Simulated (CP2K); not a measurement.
**C3H4O (cyclopropanone): HF/3-21G**

What is the vertical ionisation energy of C3H4O (cyclopropanone) at HF/3-21G? 

The calculation is run with CP2K 2026.2.

4 further runs of the same task are left out: 4 that didn't finish.

**The experiment to reproduce.**

From NIST CCCBDB, for the gas: dipole moment 2.67 D.

The runs below are set against these values where they give the same quantity.

## 1. The structure to begin with

The species is C3H4O (8 atoms), meant as a singlet with charge 0. SMILES: `O=C1CC1`. The shape is that of a PBE0-D4/def2-TZVP optimisation.

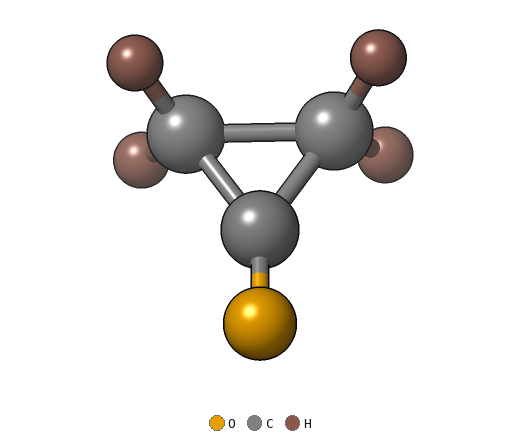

The structure, seen from a chosen angle (oxygen amber, carbon grey, hydrogen brown).

## 2. The energy at HF/3-21G

Input file calc.inp:

```
&GLOBAL
   PROJECT calc
   RUN_TYPE ENERGY
   PRINT_LEVEL MEDIUM
&END

&FORCE_EVAL
   METHOD Quickstep
   &DFT
      BASIS_SET_FILE_NAME ./3_21g.basis
      POTENTIAL_FILE_NAME POTENTIAL
      CHARGE 0
      MULTIPLICITY 1
      &QS
         METHOD GAPW
         EPS_DEFAULT 1.0E-10
      &END
      ! plane-wave cutoff in Ry
      &MGRID
         CUTOFF 280
         REL_CUTOFF 50
         NGRIDS 4
      &END
      ! isolated system
      &POISSON
         PERIODIC NONE
         POISSON_SOLVER MULTIPOLE
      &END
      ! SCF settings
      &SCF
         SCF_GUESS ATOMIC
         EPS_SCF 1.0E-07
         MAX_SCF 150
         ADDED_MOS 3
         &DIAGONALIZATION
            ALGORITHM STANDARD
         &END
         &MIXING
            METHOD DIRECT_P_MIXING
            ALPHA 0.4
         &END
      &END
      ! exchange and correlation
      &XC
         &XC_FUNCTIONAL NONE
         &END
         &HF
            FRACTION 1
            &SCREENING
               EPS_SCHWARZ 1.0E-10
               SCREEN_ON_INITIAL_P F
            &END
            &INTERACTION_POTENTIAL
               POTENTIAL_TYPE COULOMB
            &END
            &MEMORY
               MAX_MEMORY 1050
            &END
         &END
      &END
      ! extra output
      &PRINT
         &MOMENTS
            PERIODIC F
            REFERENCE COM
            MAX_MOMENT 1
         &END
         &MO ON
            ENERGIES T
            OCCUPATION_NUMBERS T
            NDIGITS 6
            &EACH
               QS_SCF 0
            &END
            ADD_LAST NUMERIC
         &END
         &LOWDIN ON
         &END
         &HIRSHFELD OFF
         &END
      &END
   &END
   &SUBSYS
      &CELL
         ABC [angstrom] 10.1 9.9 9.2
         PERIODIC NONE
      &END
      &COORD
         O     -1.866360     0.508710     0.864370
         C     -0.817550     0.222830     0.378650
         C      0.531030     0.648400     0.010540
         C      0.011210    -0.796200    -0.261680
         H      0.656030     1.307070    -0.842670
         H      1.269970     0.777560     0.794590
         H     -0.199200    -1.069440    -1.290510
         H      0.414850    -1.598930     0.346710
      &END
      &TOPOLOGY
         &CENTER_COORDINATES
         &END
      &END
      &KIND O
         BASIS_SET 3-21G
         POTENTIAL ALL
         LEBEDEV_GRID 194
         RADIAL_GRID 100
      &END
      &KIND C
         BASIS_SET 3-21G
         POTENTIAL ALL
         LEBEDEV_GRID 194
         RADIAL_GRID 100
      &END
      &KIND H
         BASIS_SET 3-21G
         POTENTIAL ALL
         LEBEDEV_GRID 194
         RADIAL_GRID 100
      &END
   &END
&END
```

The run is started by

```console
$ OMP_NUM_THREADS=1 cp2k.psmp -i calc.inp > calc.out 2>&1
```

What it wrote:

```text
CP2K| version string:                                       CP2K version 2026.2
[...]
 GLOBAL| Method name                                                        CP2K
[...]
 GLOBAL| Run type                                                         ENERGY
[...]
 DFT| Spin restricted Kohn-Sham (RKS) calculation                            RKS
 DFT| Multiplicity                                                             1
[...]
 DFT| Charge                                                                   0
[...]
 QS| Method:                                                                GAPW
[...]
 QS| Density cutoff [a.u.]:                                                140.0
[...]
 QS| Relative density cutoff [a.u.]:                                        25.0
[...]
                             - Atoms:                                          8
[...]
                             - Spherical basis functions:                     44
[...]
 Number of electrons:                                                         30
[...]
     1 P_Mix/Diag. 0.40E+00    0.4     0.54886820      -191.2669378977 -1.91E+02
[...]
    19 DIIS/Diag.  0.66E-07    0.2     0.00000004      -189.6542004038 -1.71E-13
  *** SCF run converged in    19 steps ***
[...]
  Overlap energy of the core charge distribution:               0.00000765759399
  Self energy of the core charge distribution:               -165.89025592049973
  Core Hamiltonian energy:                                    -25.71298769759292
  Hartree energy:                                              58.50830750360686
  Exchange-correlation energy:                                  0.00000000000000
  Hartree-Fock Exchange energy:                               -25.08602331984649
[...]
                     Mulliken Population Analysis
 #  Atom  Element  Kind  Atomic population                           Net charge
       1     O        1          8.534228                             -0.534228
       2     C        2          5.552340                              0.447660
       3     C        2          6.483896                             -0.483896
       4     C        2          6.483738                             -0.483738
       5     H        3          0.736623                              0.263377
       6     H        3          0.736494                              0.263506
       7     H        3          0.736550                              0.263450
       8     H        3          0.736130                              0.263870
 # Total charge                             30.000000                 -0.000000
[...]
  Dipole moment [Debye]
    X=  0.2639622E+01 Y= -0.7220089E+00 Z= -0.1225820E+01  Total=      2.9985892
 ENERGY| Total FORCE_EVAL ( QS ) energy [hartree]           -189.654200403795898
[...]
```

It took 4.2 s on 1 thread of Arm Neoverse V2, shared host; peak memory 0.48 GiB.

## 3. The doublet cation, same level

Input file mol.inp:

```
&GLOBAL
   PROJECT mol
   RUN_TYPE ENERGY
   PRINT_LEVEL MEDIUM
&END GLOBAL
&FORCE_EVAL
   METHOD QS
   &DFT
      BASIS_SET_FILE_NAME ./3_21g.basis
      POTENTIAL_FILE_NAME POTENTIAL
      CHARGE 1
      MULTIPLICITY 2
      UKS T
      &QS
         METHOD GAPW
         EPS_DEFAULT 1.0E-10
      &END QS
      # real-space grids
      &MGRID
         CUTOFF 280
         REL_CUTOFF 50
         NGRIDS 4
      &END MGRID
      &POISSON
         PERIODIC NONE
         POISSON_SOLVER MULTIPOLE
      &END POISSON
      &SCF
         SCF_GUESS ATOMIC
         EPS_SCF 1.0E-06
         MAX_SCF 50
         &OT
            MINIMIZER DIIS
            PRECONDITIONER FULL_ALL
         &END OT
         &OUTER_SCF
            EPS_SCF 1.0E-06
            MAX_SCF 10
         &END OUTER_SCF
      &END SCF
      # exchange and correlation
      &XC
         &XC_FUNCTIONAL NONE
         &END XC_FUNCTIONAL
         # exact exchange
         &HF
            FRACTION 1
            &SCREENING
               EPS_SCHWARZ 1.0E-10
            &END SCREENING
            &MEMORY
               MAX_MEMORY 1050
            &END MEMORY
         &END HF
      &END XC
      &PRINT
         &MOMENTS
            PERIODIC F
            REFERENCE COM
            MAX_MOMENT 1
         &END MOMENTS
         &MO_CUBES
            NLUMO 1
            NHOMO -1
            WRITE_CUBE F
         &END MO_CUBES
         &LOWDIN ON
         &END LOWDIN
         &HIRSHFELD OFF
         &END HIRSHFELD
      &END PRINT
   &END DFT
   # structure
   &SUBSYS
      # box in angstrom
      &CELL
         ABC 10.1 9.9 9.2
         PERIODIC NONE
      &END CELL
      &COORD
         O     -1.866360     0.508710     0.864370
         C     -0.817550     0.222830     0.378650
         C      0.531030     0.648400     0.010540
         C      0.011210    -0.796200    -0.261680
         H      0.656030     1.307070    -0.842670
         H      1.269970     0.777560     0.794590
         H     -0.199200    -1.069440    -1.290510
         H      0.414850    -1.598930     0.346710
      &END COORD
      &TOPOLOGY
         &CENTER_COORDINATES
         &END CENTER_COORDINATES
      &END TOPOLOGY
      &KIND O
         BASIS_SET 3-21G
         POTENTIAL ALL
         LEBEDEV_GRID 194
         RADIAL_GRID 100
      &END KIND
      &KIND C
         BASIS_SET 3-21G
         POTENTIAL ALL
         LEBEDEV_GRID 194
         RADIAL_GRID 100
      &END KIND
      &KIND H
         BASIS_SET 3-21G
         POTENTIAL ALL
         LEBEDEV_GRID 194
         RADIAL_GRID 100
      &END KIND
   &END SUBSYS
&END FORCE_EVAL
```

The run is started by

```console
$ OMP_NUM_THREADS=1 cp2k.psmp -i mol.inp -o mol.out
```

What it wrote (excerpt; [...] marks lines left out):

```text
CP2K| version string:                                       CP2K version 2026.2
[...]
 GLOBAL| Method name                                                        CP2K
[...]
 GLOBAL| Run type                                                         ENERGY
[...]
 DFT| Spin unrestricted (spin-polarized) Kohn-Sham calculation               UKS
 DFT| Multiplicity                                                             2
[...]
 DFT| Charge                                                                   1
[...]
 QS| Method:                                                                GAPW
[...]
 QS| Density cutoff [a.u.]:                                                140.0
[...]
 QS| Relative density cutoff [a.u.]:                                        25.0
[...]
                             - Atoms:                                          8
[...]
                             - Spherical basis functions:                     44
[...]
 Number of electrons:                                                         15
[...]
     1 OT DIIS     0.15E+00    0.5     0.19454794      -178.1250903921 -1.78E+02
[...]
    27 OT DIIS     0.15E+00    0.3     0.00000093      -189.3440381653 -7.11E-09
  *** SCF run converged in    27 steps ***
[...]
  Overlap energy of the core charge distribution:               0.00000765759399
  Self energy of the core charge distribution:               -165.89025592049973
  Core Hamiltonian energy:                                    -26.23559183505761
  Hartree energy:                                              59.03343323122301
  Exchange-correlation energy:                                  0.00000000000000
  Hartree-Fock Exchange energy:                               -24.73939974563179
[...]
                     Mulliken Population Analysis
 #  Atom  Element  Kind  Atomic population (alpha,beta) Net charge  Spin moment
       1     O        1         4.588026     3.582393    -0.170419     1.005633
       2     C        2         2.587848     2.972805     0.439347    -0.384957
       3     C        2         3.303480     3.095033    -0.398513     0.208447
       4     C        2         3.303306     3.094795    -0.398101     0.208512
[...]
  Dipole moment [Debye]
    X=  0.2229387E+01 Y= -0.6081713E+00 Z= -0.1036145E+01  Total=      2.5325156
[...]
 HOMO - LUMO gap [eV] :   13.430517
 ENERGY| Total FORCE_EVAL ( QS ) energy [hartree]           -189.344038165294847
[...]
```

Run time: 24 s. Hardware: 1 thread of Arm Neoverse V2, shared host; peak memory 0.51 GiB.

## 4. Summary of results

At HF/3-21G:

| quantity | value |
| --- | --- |
| singlet C3H4O: total energy | -189.65420 Eh |
| singlet C3H4O: dipole moment | 3.00 D |
| singlet C3H4O: HOMO energy | -10.38 eV |
| singlet C3H4O: LUMO energy | 3.85 eV |
| singlet C3H4O: HOMO–LUMO gap | 14.23 eV |
| doublet cation: total energy | -189.34404 Eh |
| doublet cation: HOMO energy (highest over α and β) | -19.71 eV |
| doublet cation: LUMO energy (lowest over α and β) | -6.28 eV |
| doublet cation: ⟨S²⟩ | 0.796 |
| vertical ionisation energy (to the doublet cation) | 8.440 eV |

**Reading.** Removing an electron at fixed nuclei costs 8.44 eV (814 kJ/mol). −ε(HOMO) before ionisation, 10.38 eV, is 1.94 eV above this ionisation energy. At HF/3-21G: The measured dipole moment is 2.67 D (NIST CCCBDB); the computed value is 0.33 D (12 %) too high.
